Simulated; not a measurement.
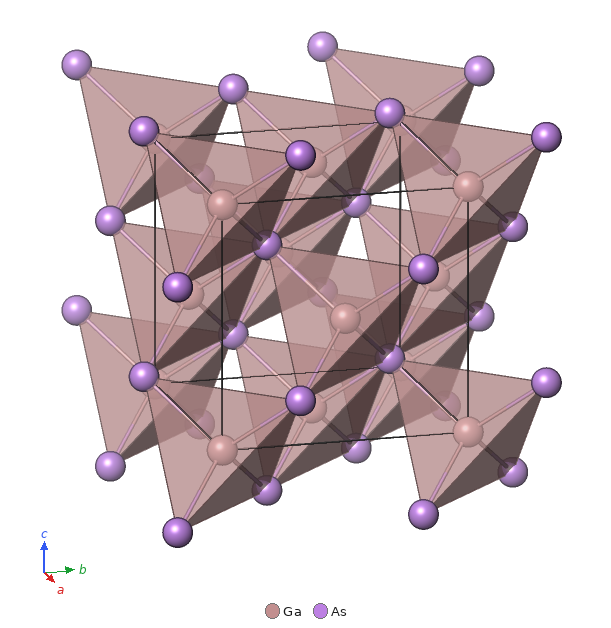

The crystal in a polyhedral representation, seen slightly off an axis. Thin lines show the conventional unit cell, with boundary atoms drawn in all their periodic places. Some neighbours outside the box are added.

GaAs, space group F-43m (No. 216), a = 5.66 Å, b = 5.66 Å, c = 5.66 Å, α = 90.00°, β = 90.00°, γ = 90.00°.

Level of theory and settings: DFT PBEsol, scalar-relativistic, plane waves, PAW, plane waves up to 420 eV, k-points about 0.19 Å⁻¹ apart, Gaussian smearing of 0.01 eV, no spin polarisation.

What does the calculation say: metal or gapped?

Answer. A semiconductor at this level, with a gap of 0.43 eV on the k-mesh (the true edges may lie between mesh points, so the gap can be somewhat smaller).

Origin of the cell: a structure listed in the Materials Project. The final geometry of a relaxation with DFT PBEsol, scalar-relativistic, plane waves, PAW is shown.

Run time: the PBEsol cell relaxation behind this (2 atoms in its input) took 7.7 s of wall time on 4 threads of Intel Xeon at 2.7 GHz, with a peak memory of 0.44 GiB. The host was shared, so the time is rough. The program was a development build.
